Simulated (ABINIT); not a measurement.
**Run report: TiAl, optical-spectrum calculation (part 1 of 2)**

TiAl (P4/mmm, 2 atoms in the cell), computed with Kohn-Sham DFT of a periodic cell, PBEsol, PseudoDojo NC SR PBEsol v0.4.1 standard, no spin polarisation (ABINIT 10.8.3).

The structure derives from an entry of the Crystallography Open Database.

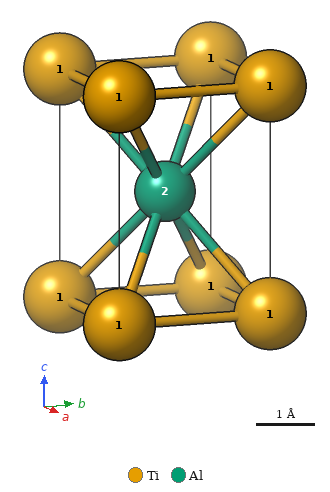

*The structure (ball-and-stick view of the cell of the calculation, seen slightly off an axis; atoms are numbered from 1 in the order of the input). An atom can appear more than once, as a periodic image.*

Near neighbours in the periodic cell (some may lie outside the picture): Ti has 8 Al at 2.82 Å and 4 Ti at 2.80 Å; Al has 4 Al at 2.80 Å and 8 Ti at 2.82 Å.

### Input
```
# Datasets
ndtset 3

# Pseudopotentials
pp_dirpath "./"
pseudos "Ti.upf, Al.upf"

# Structure
acell 5.2996418444 5.2996418444 7.5804017772
rprim
     1.0000000000     0.0000000000     0.0000000000
     0.0000000000     1.0000000000     0.0000000000
     0.0000000000     0.0000000000     1.0000000000
ntypat 2
znucl 22 13
natom 2
typat 1 2
chkprim 0
chksymtnons 0
tolsym 1.0e-6
xred
            0.0            0.0            0.0
            1/2            1/2            1/2

# Plane-wave basis
ecut 1142.878222 eV
ecutsm 0.5

# k points
ngkpt 16 16 12
nshiftk 1
shiftk 0.5 0.5 0.5
istwfk *1

# Exchange and correlation
ixc -116133

# Bands and occupations
occopt 6
tsmear 0.00499791

# SCF cycle
nstep 80

# Output
iomode 3
prteig 0
prtebands 0

# Dataset 1: ground state
nband1 12
tolvrs1 1.0e-12
prtden1 1
prtwf1 0
kptopt1 1

# Dataset 2: empty bands at fixed density
iscf2 -3
getden2 1
nband2 18
nbdbuf2 4
tolwfr2 1.0e-12
nstep2 120
prtden2 0
kptopt2 1

# Dataset 3: wave functions and velocity matrix elements in the full zone
optdriver3 8
wfk_task3 "wfk_optics_fullbz"
getwfk3 2
nband3 14
kptopt3 1
prtevk3 1
inclvkb3 2
```

### File optic.abi
```
&FILES
 ddkfile_1 = 'runo_DS3_1_EVK.nc',
 ddkfile_2 = 'runo_DS3_2_EVK.nc',
 ddkfile_3 = 'runo_DS3_3_EVK.nc',
 wfkfile = 'runo_DS3_WFK.nc'
/
&PARAMETERS
 broadening = 0.003675,
 domega = 0.002,
 maxomega = 0.8,
 scissor = 0.000000,
 tolerance = 0.002
/
&COMPUTATIONS
 num_lin_comp = 2,
 lin_comp = 11,33,
 num_nonlin_comp = 0
/
```

Launch command:
```bash
mpirun --bind-to none -np 4 abinit run.abi > log 2>&1
optic optic.abi > optic.log 2>&1
```

### The program's output
```
.Version 10.8.3 of ABINIT
 DATASET    1 : space group P4/m m m (#123); Bravais tP (primitive tetrag.)
================================================================================
 Values of the parameters that define the memory need for DATASET  1.
     intxc =       0    ionmov =       0      iscf =       7    lmnmax =       6
     lnmax =       6     mgfft =      48  mpssoang =       3    mqgrid =    3001
     natom =       2  nloc_mem =       1    nspden =       1   nspinor =       1
    nsppol =       1      nsym =      16    n1xccc =    2501    ntypat =       2
    occopt =       6   xclevel =       2
       mpw =        2786          nfft =       49152          nkpt =         216
================================================================================
================================================================================

 DATASET    2 : space group P4/m m m (#123); Bravais tP (primitive tetrag.)
================================================================================
 Values of the parameters that define the memory need for DATASET  2.
     intxc =       0    ionmov =       0      iscf =      -3    lmnmax =       6
     lnmax =       6     mgfft =      48  mpssoang =       3    mqgrid =    3001
     natom =       2  nloc_mem =       1    nspden =       1   nspinor =       1
    nsppol =       1      nsym =      16    n1xccc =    2501    ntypat =       2
    occopt =       6   xclevel =       2
       mpw =        2786          nfft =       49152          nkpt =         216
================================================================================
================================================================================

 DATASET    3 : space group P4/m m m (#123); Bravais tP (primitive tetrag.)
================================================================================
 Values of the parameters that define the memory need for DATASET  3.
     intxc =       0    ionmov =       0      iscf =       7    lmnmax =       6
     lnmax =       6     mgfft =      48  mpssoang =       3    mqgrid =    3001
     natom =       2  nloc_mem =       1    nspden =       1   nspinor =       1
    nsppol =       1      nsym =      16    n1xccc =    2501    ntypat =       2
    occopt =       6   xclevel =       2
       mpw =        2786          nfft =       49152          nkpt =         216
================================================================================
================================================================================

--------------------------------------------------------------------------------
------------- Echo of variables that govern the present computation ------------
--------------------------------------------------------------------------------
 -outvars: echo values of preprocessed input variables --------
            acell      5.2996418444E+00  5.2996418444E+00  7.5804017772E+00 Bohr
              amu      4.78800000E+01  2.69815390E+01
          chkprim           0
      chksymtnons           0
             ecut      4.20000000E+01 Hartree
           ecutsm      5.00000000E-01 Hartree
           getden1          0
           getden2          1
           getden3          0
           getwfk1          0
           getwfk2          0
           getwfk3          2
             iscf1          7
             iscf2         -3
             iscf3          7
              ixc     -116133
           jdtset        1    2    3
                       outvar_i_n : Printing only first  50 k-points.
         kptrlatt       16    0    0      0   16    0      0    0   12
          kptrlen      8.47942695E+01
            natom           2
            nband1         12
            nband2         18
            nband3         14
           nbdbuf1          0
           nbdbuf2          4
           nbdbuf3          0
           ndtset           3
            ngfft          32      32      48
             nkpt         216
            nstep1         80
            nstep2        120
            nstep3         80
             nsym          16
           ntypat           2
                       prtocc : prtvol=0, do not print more k-points.
                       prtocc : prtvol=0, do not print more k-points.
                       prtocc : prtvol=0, do not print more k-points.
           occopt           6
        optdriver1          0
        optdriver2          0
        optdriver3          8
           prtden1          1
           prtden2          0
           prtden3          1
        prtebands           0
           prteig           0
           prtevk1          0
           prtevk2          0
           prtevk3          1
            prtwf1          0
            prtwf2          1
            prtwf3          1
           shiftk      5.00000000E-01  5.00000000E-01  5.00000000E-01
          spgroup         123
           tolsym      1.00000000E-06
           tolvrs1     1.00000000E-12
           tolvrs2     0.00000000E+00
           tolvrs3     0.00000000E+00
           tolwfr1     0.00000000E+00
           tolwfr2     1.00000000E-12
           tolwfr3     0.00000000E+00
           tsmear      4.99791000E-03 Hartree
            typat      1  2
         wfk_task1          0
         wfk_task2          0
         wfk_task3          7
                       outvars : Printing only first  50 k-points.
           xangst      0.0000000000E+00  0.0000000000E+00  0.0000000000E+00
                       1.4022248441E+00  1.4022248441E+00  2.0056879336E+00
            xcart      0.0000000000E+00  0.0000000000E+00  0.0000000000E+00
                       2.6498209222E+00  2.6498209222E+00  3.7902008886E+00
             xred      0.0000000000E+00  0.0000000000E+00  0.0000000000E+00
                       5.0000000000E-01  5.0000000000E-01  5.0000000000E-01
            znucl       22.00000   13.00000

================================================================================

 chkinp: Checking input parameters for consistency, jdtset=   1.

 chkinp: Checking input parameters for consistency, jdtset=   2.

 chkinp: Checking input parameters for consistency, jdtset=   3.

================================================================================
== DATASET  1 ==================================================================

--- !DatasetInfo
iteration_state: {dtset: 1, }
dimensions: {natom: 2, nkpt: 216, mband: 12, nsppol: 1, nspinor: 1, nspden: 1, mpw: 2786, }
cutoff_energies: {ecut:  42.0, pawecutdg:  -1.0, }
electrons: {nelect:   1.50000000E+01, charge:   0.00000000E+00, occopt:   6.00000000E+00, tsmear:   4.99791000E-03, }
meta: {optdriver: 0, ionmov: 0, optcell: 0, iscf: 7, paral_kgb: 0, }
...

 Real(R)+Recip(G) space primitive vectors, cartesian coordinates (Bohr,Bohr^-1):
 R(1)=  5.2996418  0.0000000  0.0000000  G(1)=  0.1886920  0.0000000  0.0000000
 R(2)=  0.0000000  5.2996418  0.0000000  G(2)=  0.0000000  0.1886920  0.0000000
 R(3)=  0.0000000  0.0000000  7.5804018  G(3)=  0.0000000  0.0000000  0.1319191
 Unit cell volume ucvol=  2.1290471E+02 bohr^3
 Angles (23,13,12)=  9.00000000E+01  9.00000000E+01  9.00000000E+01 degrees

 getcut: wavevector=  0.0000  0.0000  0.0000  ngfft=  32  32  48
         ecut(hartree)=     42.000   => boxcut(ratio)=   2.06973

--- Pseudopotential description ------------------------------------------------
- pspini: atom type   1  psp file is ./Ti.upf
  22.00000  12.00000  180301                  znucl, zion, pspdat
12 -116133 2 -1 1586                          pspcod,pspxc,lmax,lloc,mmax
     nproj     2     2     2

- pspini: atom type   2  psp file is ./Al.upf
  13.00000   3.00000  180301                  znucl, zion, pspdat
12 -116133 2 -1 1876                          pspcod,pspxc,lmax,lloc,mmax
     nproj     2     2     2

   2.31814420E+02                                ecore*ucvol(ha*bohr**3)
--------------------------------------------------------------------------------

================================================================================

--- !BeginCycle
iteration_state: {dtset: 1, }
solver: {iscf: 7, nstep: 80, nline: 4, wfoptalg: 0, }
tolerances: {tolvrs: 1.00E-12, }
...

     iter   Etot(hartree)      deltaE(h)  residm     vres2
 ETOT  1  -61.567893714360    -6.157E+01 1.691E-01 6.808E+01
 ETOT  2  -61.566770035668     1.124E-03 1.332E-01 5.335E+02
 ETOT  3  -61.646953979980    -8.018E-02 3.298E-02 2.791E+01
 ETOT  4  -61.651041805258    -4.088E-03 1.462E-02 2.587E-01
 ETOT  5  -61.651083597675    -4.179E-05 1.775E-02 1.209E-03
 ETOT  6  -61.651084065819    -4.681E-07 5.902E-03 5.730E-04
 ETOT  7  -61.651084161675    -9.586E-08 1.766E-03 8.220E-07
 ETOT  8  -61.651084162824    -1.149E-09 1.449E-03 1.190E-06
 ETOT  9  -61.651084163076    -2.517E-10 7.205E-04 6.645E-09
 ETOT 10  -61.651084163084    -8.626E-12 5.848E-04 4.626E-10
 ETOT 11  -61.651084163085    -4.405E-13 6.987E-04 2.860E-11
 ETOT 12  -61.651084163085    -5.329E-13 4.986E-04 3.429E-13

 At SCF step   12       vres2   =  3.43E-13 < tolvrs=  1.00E-12 =>converged.

 Cartesian components of stress tensor (hartree/bohr^3)
  sigma(1 1)=  1.33550055E-05  sigma(3 2)=  0.00000000E+00
  sigma(2 2)=  1.33550055E-05  sigma(3 1)=  0.00000000E+00
  sigma(3 3)= -2.08500611E-05  sigma(2 1)=  0.00000000E+00
```
